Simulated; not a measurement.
# Atoms in CuI

CuI in the hexagonal space group P6₃mc, with a = 4.130 Å and c = 6.814 Å. The picture shows the structure after relaxing cell and atoms with LDA.

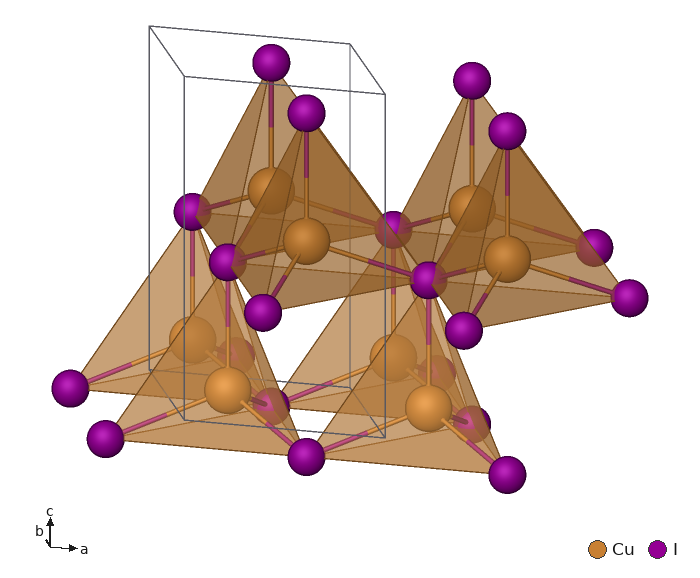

The Cu atoms sit inside the shaded polyhedra. The frame is the conventional cell. Atoms beyond the cell are drawn where they complete the neighbours of those inside.

Each Cu has four I neighbours, 2.53–2.54 Å away, at the corners of a tetrahedron. The CuI₄ tetrahedra share corners with one another. Each I is bound to four Cu. The bonds link all atoms into one three-dimensional net.

The conventional cell holds 2 formula units in 100.6 Å³, which makes a density of 6.28 g/cm³. This is not the usual form of CuI, which has the space group F4̄3m.

Cost of the run (cell relaxation, LDA, CuI, 4 atoms, k-mesh 9×9×4, cutoff 420 eV): 12 s of wall time on 2 threads of Intel Xeon Platinum 8488C (Sapphire Rapids), shared host.
